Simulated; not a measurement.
**Formation energy and levels of the substitutional impurity S_O in SrO (Fm-3m)**

Charge states of S_O in SrO (Fm-3m), set against the band edges. Model: a cell of 54 host atoms with 1 O taken out and 1 S put in.

Main program and level: unnamed code; place-levels on r2SCAN runs: charge-transition levels and formation energies with image-charge correction and potential alignment at the atomic sites; PAW set soft_1.

## (1) Starting point

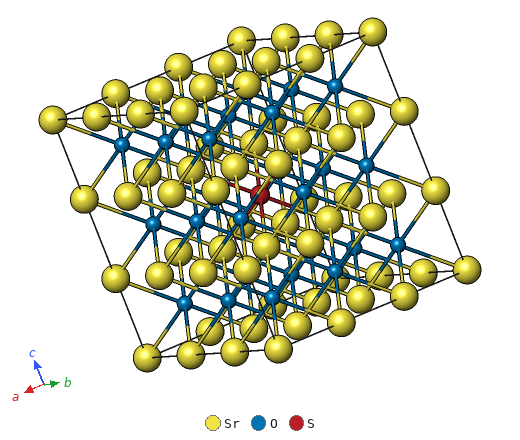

Start, viewed from a free direction; strontium yellow, oxygen blue, sulfur red. Bonds to atoms that aren't drawn are left out. Some periodic images of atoms are drawn too.

The cell holds 54 atoms: 27 Sr, 26 O and 1 S. Its edges and angles: a = 10.947 Å, b = 10.947 Å, c = 10.947 Å, α = 60.0°, β = 60.0°, γ = 60.0°. It derives from SrO (space group Fm-3m). Nearest the centre at fractional (0.667, 0.667, 0.333): S52 at 0.00 Å, Sr27 at 2.58 Å, Sr33 at 2.58 Å, Sr31 at 2.58 Å, Sr43 at 2.58 Å, Sr45 at 2.58 Å, Sr49 at 2.58 Å, O46 at 3.65 Å.

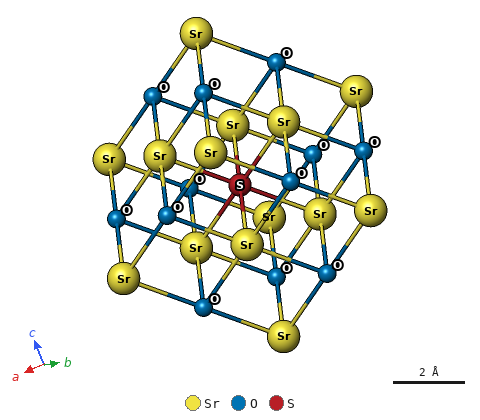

The atoms within 5 Å of the centre.

As a file:

```xyz
54
Lattice="0.0000 7.7404 7.7404 7.7404 0.0000 7.7404 7.7404 7.7404 0.0000" Properties=species:S:1:pos:R:3 pbc="T T T"
Sr    2.5801    2.5801    2.5801
O     0.0000    0.0000    0.0000
Sr    5.1603    5.1603    2.5801
O     2.5801    2.5801    0.0000
Sr    7.7404    7.7404    2.5801
O     5.1603    5.1603    0.0000
Sr    5.1603    2.5801    5.1603
O     2.5801    0.0000    2.5801
Sr    7.7404    5.1603    5.1603
O     5.1603    2.5801    2.5801
Sr   10.3205    7.7404    5.1603
O     7.7404    5.1603    2.5801
Sr    7.7404    2.5801    7.7404
O     5.1603    0.0000    5.1603
Sr   10.3205    5.1603    7.7404
O     7.7404    2.5801    5.1603
Sr   12.9007    7.7404    7.7404
O    10.3205    5.1603    5.1603
Sr    2.5801    5.1603    5.1603
O     0.0000    2.5801    2.5801
Sr    5.1603    7.7404    5.1603
O     2.5801    5.1603    2.5801
Sr    7.7404   10.3205    5.1603
O     5.1603    7.7404    2.5801
Sr    5.1603    5.1603    7.7404
O     2.5801    2.5801    5.1603
Sr    7.7404    7.7404    7.7404
O     5.1603    5.1603    5.1603
Sr   10.3205   10.3205    7.7404
O     7.7404    7.7404    5.1603
Sr    7.7404    5.1603   10.3205
O     5.1603    2.5801    7.7404
Sr   10.3205    7.7404   10.3205
O     7.7404    5.1603    7.7404
Sr   12.9007   10.3205   10.3205
O    10.3205    7.7404    7.7404
Sr    2.5801    7.7404    7.7404
O     0.0000    5.1603    5.1603
Sr    5.1603   10.3205    7.7404
O     2.5801    7.7404    5.1603
Sr    7.7404   12.9007    7.7404
O     5.1603   10.3205    5.1603
Sr    5.1603    7.7404   10.3205
O     2.5801    5.1603    7.7404
Sr    7.7404   10.3205   10.3205
O     5.1603    7.7404    7.7404
Sr   10.3205   12.9007   10.3205
O     7.7404   10.3205    7.7404
Sr    7.7404    7.7404   12.9007
O     5.1603    5.1603   10.3205
Sr   10.3205   10.3205   12.9007
S     7.7404    7.7404   10.3205
Sr   12.9007   12.9007   12.9007
O    10.3205   10.3205   10.3205
```

Screening for the image-charge correction: ε∞ = 3.86, ε0 = 21.43, computed on the host (DFPT, PBEsol, on the r2SCAN cell), and a cell off the functional's own equilibrium shifts the ionic part.

The cell's shortest repeat is 10.9 Å.

## (2) The runs of each charge state

Levels follow from differences of total energies between charge states, each relaxed by itself.

Each atom starts 0.05 Å or so off its site in a random direction: a symmetric start keeps its symmetry, and would miss off-centre moves and Jahn–Teller distortions. Forces are taken at one point at (¼, ¼, ¼). The cell holds 1 electron more than the neutral one, with a uniform background that keeps it neutral on the whole. The electron count is odd, so at least one spin is unpaired; this run locks the moment at 1 μB.

The sampling was tested on the host first: at the k-points planned (1x1x1 shifted 0.25 0.25 0.25) its energy lies 0.003 eV an atom from the dense-mesh value, under the bound of 0.02 eV set for this test; that bounds the host's error, not the defect's.

One state's input; the others differ in charge, spin, start and seed, and in occupations where the table says so.

qm1_M1.relax/input.yaml reads:

```yaml
crystal:
  lattice:
    - [0.0, 2.58013597, 2.58013597]
    - [2.58013597, 0.0, 2.58013597]
    - [2.58013597, 2.58013597, 0.0]
  atoms:
    - { symbol: Sr, position: [0.5, 0.5, 0.5] }
    - { symbol: O, position: [0.0, 0.0, 0.0] }
  supercell: [3, 3, 3]
  defects: [{ substitution: { at: 51, symbol: S } }]
total_charge: -1
basis:
  ecutwfc: 500
  xc_grid: 2
hamiltonian:
  xc: r2scan
  pseudopotentials: { kind: paw, paw: { folder: soft_1 } }
kpoints:
  mp_grid: { grid: [1, 1, 1], shift: [0.25, 0.25, 0.25] }
magnetization:
  spin_polarized: true
  initial_magnetization: 1
  spin_locking: { lock_magnetization: hard }
scf:
  occupations: { method: fixed }
  max_iter: 100
output:
  forces: true
  charged_corrections: { epsilon: 3.86, static_epsilon: 21.43 }
relax:
  f_tol: 0.02
  max_steps: 80
  random_displacement: { amplitude: 0.05, seed: 6337 }
checkpoint:
  write: "../qm1_M1.relax.run"
  compress: false
  write_wavefunctions: true
  write_every: 100000
```

The run is started by

```console
$ dft run input.yaml --threads 4 --pin off --max-ram 15073MiB --backend cpu --events-out ev --progress --plain --runs-dir out
```

The relaxed structure is kept and the sampling changed to a 2×2×2 shifted mesh.

The run of this state that the levels use, under r2SCAN:

qm1_M1.point/input.yaml reads:

```yaml
crystal:
  checkpoint: "../qm1_M1.relax.run"
  host: checkpoint
total_charge: -1
basis:
  ecutwfc: 500
  xc_grid: 2
hamiltonian:
  xc: r2scan
  pseudopotentials: { kind: paw, paw: { folder: soft_1 } }
kpoints:
  mp_grid: { grid: [2, 2, 2], shift: [0.5, 0.5, 0.5] }
magnetization:
  spin_polarized: true
  initial_magnetization: 1
  spin_locking: { lock_magnetization: hard }
scf:
  occupations: { method: fermi_dirac, width: 0.01 }
  max_iter: 100
output:
  forces: true
  eigenvalues: true
  charged_corrections:
    epsilon: 3.86
    static_epsilon: 21.43
    defect_position: [0.666667, 0.666667, 0.333333]
  eigenstates: { localisation: true }
  populations: true
  efg: {}
  band_densities: [{ bands: [v1, v1] }, { bands: [c1, c1] }]
  write_density: true
  write_potential: true
  volumetric_format: npy
checkpoint:
  read: "../qm1_M1.relax.run"
  write: "../qm1_M1.point.run"
  compress: false
  write_wavefunctions: false
  write_every: 100000
```

Relaxations under r2SCAN at one point at (¼, ¼, ¼); times on 4 threads of Arm Neoverse V1, shared host:

```tsv
charge	moment (μB)	occupations	outcome	steps	largest displacement against the far atoms (Å)	time
−1	1	fixed	converged	6	0.17	5.9 min
0	0	fixed	converged	4	0.17	1.7 min
+1	1	fixed	converged	6	0.18	9.3 min
```

Single points under r2SCAN at a 2×2×2 shifted mesh; times on 4 threads of Arm Neoverse V1, shared host:

```tsv
charge	moment (μB)	occupations	outcome	time
−1	1	fermi-dirac	converged	6 min
0	0	fermi-dirac	converged	2.2 min
+1	1	fermi-dirac	converged	7.2 min
```

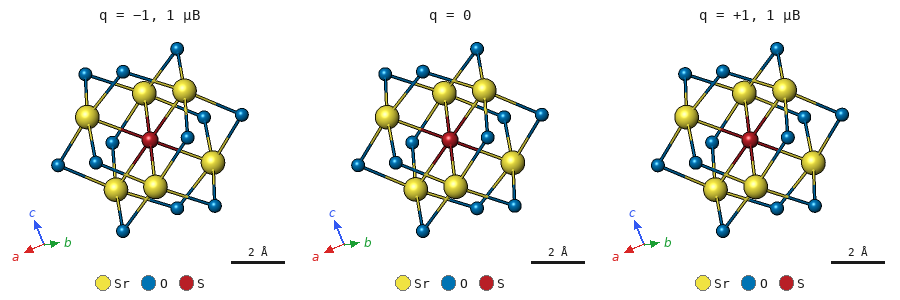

The structures near the centre after relaxation with r2SCAN, by charge.

Distances (Å) from S52 to the nearest atoms after relaxation with r2SCAN:

```tsv
charge	moment (μB)	1.	2.	3.	4.	5.	6.
−1	1	Sr 2.75	Sr 2.75	Sr 2.75	Sr 2.75	Sr 2.75	Sr 2.75
0	0	Sr 2.75	Sr 2.75	Sr 2.75	Sr 2.75	Sr 2.75	Sr 2.75
+1	1	Sr 2.76	Sr 2.76	Sr 2.76	Sr 2.76	Sr 2.76	Sr 2.76
```

## (3) place-levels, r2SCAN

A charged cell interacts with its images and the background, and its potential has another zero than the host's. place-levels removes the first by a point-charge model, screened by the static dielectric constant since the ions have relaxed around the charge, and the second by comparing potentials at atoms far from the defect.

The host is a run of the defect-free crystal in the same cutoffs, grids and k-points, so that basis and sampling errors cancel in part in the differences. Its band edges come from a run of the primitive cell that searches the zone for them. Chemical potentials are energies per atom of O (O2 molecule) and S (S12 rings, Pnnm, not the stable S8 form), run with the same functional and cutoff.

levels.point.yaml reads:

```yaml
host:
  run: host.point.run
  levels_from: { run: edges.point.run }
states: [qm1_M1.point.run, q0.point.run, qp1_M1.point.run]
geometry_from:
  qm1_M1.point.run: qm1_M1.relax.run
  q0.point.run: q0.relax.run
  qp1_M1.point.run: qp1_M1.relax.run
chemical_potentials:
  O:
    energy: -565.989614
    dataset: <sha256 of the dataset>
  S:
    energy: -905.804739
    dataset: "<sha256 of the dataset>"
epsilon: 3.86
static_epsilon: 21.43
vertical:
  - { from: qm1_M1.point.run, to: qm1_M1.point_neutral.run }
  - { from: qp1_M1.point.run, to: qp1_M1.point_neutral.run }
```

The run is started by

```console
$ dft place-levels levels.point.yaml -- --threads 4 --pin off --max-ram 15073MiB
```

Numbers of over 12 decimals in the logs are rounded to 6 here.

Output:

```text
[... repeated set-up lines and file paths are left out, and long positions are rounded to six places ...]
(+1/0) 0.000 eV above the valence edge (-0.143 eV without the band-filling correction), 3.799 eV under the conduction edge
(0/-1) 3.834 eV above the valence edge (+4.055 eV without the band-filling correction), in the conduction band
formation energy of charge +1: +2.571 eV with the Fermi level at the valence edge
formation energy of charge 0: +2.571 eV with the Fermi level at the valence edge
formation energy of charge -1: +6.405 eV with the Fermi level at the valence edge
vertical -1 to 0: no energy, since no alignment is typed
  the change from vertical[0].from (qm1_M1.point.run) to vertical[0].to (qm1_M1.point_neutral.run): by its potential at epsilon 3.86 it stands at 0.667 0.666 0.332, with an rms radius of about 6.9 Å (4.0 4.0 4.0 Å across the planes of the cell's vectors); [...]
vertical +1 to 0: no energy, since no alignment is typed
  the change from vertical[1].from (qp1_M1.point.run) to vertical[1].to (qp1_M1.point_neutral.run): by its potential at epsilon 3.86 it stands at 0.668 0.666 0.334, with an rms radius of about 5.1 Å (2.9 2.7 3.1 Å across the planes of the cell's vectors); [...]
  edges by r2scan of host.levels_from (edges.point.run), its mesh sampled to repeats of 32.84 Å (the valence edge +0.086 eV and the conduction edge -0.223 eV from those of the host's own run), gap 3.799 eV; the host is sampled to repeats of 21.89 Å
  the defect's cells are sampled to repeats of 21.89 Å, like sampling
  charge +1: -111775.5639 eV with its correction of +0.218 eV, at epsilon 21.43, aligned at sites: +0.1189 eV, mean over 21 atomic sites at or beyond 5.47 Å from the defect at [0.6667, 0.6667, 0.3333], with -0.000000 for the charge's moments and without [...]
  states[2] (qp1_M1.point.run): levels filled in part (TS 0.007 eV): its energy is of no whole electron's
  charge 0: +0.000 eV for its dipole among its images, +0.000 omitted
  charge -1: -111756.6200 eV with its correction of -0.061 eV, at epsilon 21.43, aligned at sites: +0.1606 eV, mean over 21 atomic sites at or beyond 5.47 Å from the defect at [0.6667, 0.6667, 0.3333], with +0.000000 for the charge's moments and without [...]
  states[0] (qm1_M1.point.run): levels filled in part (TS 0.002 eV): its energy is of no whole electron's
  of states[2] (qp1_M1.point.run): it parts from the run at its places by a charge that spreads by about 3.1 Å along one vector (1.5 Å or more is wide), by its potential at epsilon 3.86, taken for that of held ions (one typed too small widens it), where the [...]
  of states[1] (q0.point.run): its alignment with the host at atomic sites is doubtful: the cell is too small to show whether the defect's potential has decayed: take a larger one
  of states[0] (qm1_M1.point.run): it parts from the run at its places by a charge that spreads by about 4 Å along one vector (1.5 Å or more is wide), by its potential at epsilon 3.86, taken for that of held ions (one typed too small widens it), where the [...]
  vertical[0].from (qm1_M1.point.run): levels filled in part (TS 0.002 eV): its energy is of no whole electron's
  of vertical[0].from (qm1_M1.point.run): its moments are held at its close (magnetization.spin_locking), by a field of 0.086 eV a Bohr magneton, and its energy and levels are of the state that this holds: a run that lets them go can end lower; [...]
  vertical[1].from (qp1_M1.point.run): levels filled in part (TS 0.007 eV): its energy is of no whole electron's
  of vertical[1].from (qp1_M1.point.run): stability_check_not_made; [...]
```

The job ended after 0.38 s (4 threads of Arm Neoverse V1, shared host).

Levels between the charges placed, in eV above the valence top:

```tsv
	gap (eV)	(+1/0)	(0/−1)
r2SCAN	3.80	0.00	3.83
```

Corrections by state:

```tsv
charge	moment (μB)	image terms and alignment (eV)	band filling (eV)	ε used	over the lowest of its charge, as the program ranks them, band filling apart (eV)
+1	1.0	0.218	-0.143	21.43	0.000
0	0.0	0.000	-	-	0.000
−1	1.0	-0.061	-0.221	21.43	0.000
```

The charged structures listed were also run neutral, and place-levels reads from each pair, by the potential or the spins, how wide the charge is by which they differ; that can be the carrier of either run.

```tsv
charge	rms radius (Å)	spread where it is widest against the cell (Å)	wide from (Å)	reading
+1	5.1	3.10	1.55	wide
−1	6.9	3.99	1.55	wide
```

The neutral runs of these pairs need not share the spin of the lowest neutral state, and very wide values only mean spread over the cell.

From the program's caveats on the states, each cut to its opening words:

- charge +1 (1 μB): it parts from the run at its places by a charge that spreads by about 3.1 Å along one vector (1.5 Å or more is wide), by its potential at epsilon 3.86, taken [...]
- charge +1 (1 μB): a band-filling correction moves a carrier to the host's band edge, which changes its energy by -0.143 eV
- charge +1 (1 μB), 0, −1 (1 μB): its alignment with the host at atomic sites is doubtful: the cell is too small to show whether the defect's potential has decayed: take a larger one
- charge +1 (1 μB), −1 (1 μB): flagged: stability check not made
- charge −1 (1 μB): it parts from the run at its places by a charge that spreads by about 4 Å along one vector (1.5 Å or more is wide), by its potential at epsilon 3.86, taken for [...]
- charge −1 (1 μB): a band-filling correction moves a carrier to the host's band edge, which changes its energy by -0.221 eV
- charge −1 (1 μB): its moments are held at its close (magnetization.spin_locking), by a field of 0.086 eV a Bohr magneton, and its energy and levels are of the state that this [...]

Formation energies (eV), elemental references (Δμ(O) = 0.00 eV, Δμ(S) = 0.00 eV):

```tsv
charge	Fermi level at the valence top	at the conduction bottom
+1	2.57	6.37
0	2.57	2.57
−1	6.41	2.61
```

The charge transition levels (eV, zero at the valence-band top of the host):

```tsv
	conduction bottom	valence top
S_O	3.80	0.00
```

```tsv
	level	energy (eV)
S_O	(+1/0)	0.00
S_O	(0/−1)	3.83
```

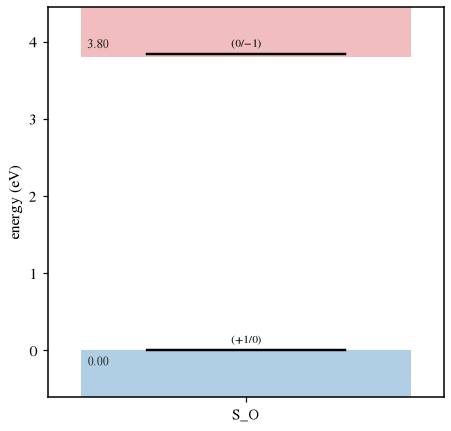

Charge transition levels. Shaded: valence and conduction bands.

## (4) Effect of the sampling

The relaxations' own energies give the levels at their sampling, for comparison.

levels.relax_mesh.yaml reads:

```yaml
host:
  run: host.relax.run
  levels_from: { run: edges.relax.run }
states: [qm1_M1.relax.run, q0.relax.run, qp1_M1.relax.run]
chemical_potentials:
  O:
    energy: -565.989614
    dataset: <sha256 of the dataset>
  S:
    energy: -905.804739
    dataset: "<sha256 of the dataset>"
```

The run is started by

```console
$ dft place-levels levels.relax_mesh.yaml -- --threads 4 --pin off --max-ram 15073MiB
```

Output:

```text
[...]
formation energy of charge +1: +2.590 eV with the Fermi level at the valence edge
formation energy of charge 0: +2.590 eV with the Fermi level at the valence edge
formation energy of charge -1: +6.434 eV with the Fermi level at the valence edge
  edges by r2scan of host.levels_from (edges.relax.run), its mesh sampled to repeats of 32.84 Å (the valence edge +0.075 eV and the conduction edge -0.477 eV from those of the host's own run), gap 3.799 eV; the host is sampled to repeats of 10.95 Å
[... the lines on each state left out ...]
```

Elapsed: 0.14 s, on 4 threads.

Levels between neighbouring charges, in eV above the valence top:

```tsv
	gap (eV)	(+1/0)	(0/−1)
one point at (¼, ¼, ¼)	3.80	0.00	3.84
a 2×2×2 shifted mesh	3.80	0.00	3.83
```

Going from one point at (¼, ¼, ¼) to a 2×2×2 shifted mesh moves formation energies against the elements by up to 0.03 eV; band-filling terms, which differ between samplings, are in these energies.

## (5) Outcome

```
gap of the host                                                             : 3.80 eV (r2SCAN)
level (plus 1/0)                                                            : 0.00 eV above the valence top (-0.14 eV above the valence top without the band-filling term)
level (0/minus 1)                                                           : 3.83 eV above the valence top, past the conduction bottom (4.06 eV above the valence top without the band-filling term)
lowest of the charges placed, just above the valence top (0.02 eV)          : 0
lowest of the charges placed, just below the conduction bottom (0.02 eV)    : 0
lowest formation energy at mid-gap of the charges run, elemental references : 2.57 eV
```

What this shows: Of the charges placed (−1, 0 and +1), 0 is the lowest from 0.02 eV above the valence top to 0.02 eV below the conduction bottom, a gap of 3.80 eV. States placed: +1 at 1 μB; 0 at 0 μB; −1 at 1 μB. Other spin states or structures, where not listed, weren't placed. The program finds carriers beyond a band edge of the host and adds a band-filling term at charge −1 (-0.22 eV) and +1 (-0.14 eV); steps to such a charge show no bound level, and a defect level inside a band would be read the same way. S is taken at its element; compounds, which aren't counted here, bound the chemical potentials and would shift these formation energies. Going from one point at (¼, ¼, ¼) to a 2×2×2 shifted mesh moves formation energies against the elements by up to 0.03 eV; band-filling terms, which differ between samplings, are in these energies. The program doubts the alignment of potentials for at least one state, a sign that the cell is small. What this leaves open: r2SCAN makes the gap too small and tends to spread out bound carriers; where a gas molecule sets a chemical potential or the host's formation energy, its binding is uncorrected.

[Logs are printed without paths, hosts, clocks, repeated set-up lines and the standing remarks that a program may print on its own settings, such as how far it seeks lower states.]

[Hosts, paths, dates, database ids (printed as entryN), source tags and the programs' standing remarks are cut or masked in the printed files.]

[Where a table of states has a column of steps, it counts the stored structures, which are thinned; the runs took as many ionic steps or more.]

[A defect's name tells the site on which it was built; relaxed atoms can leave that site.]

[For some hosts the program warned that the k-mesh of the response run may be too coarse for force constants and the static dielectric constant; such warnings are not shown here.]
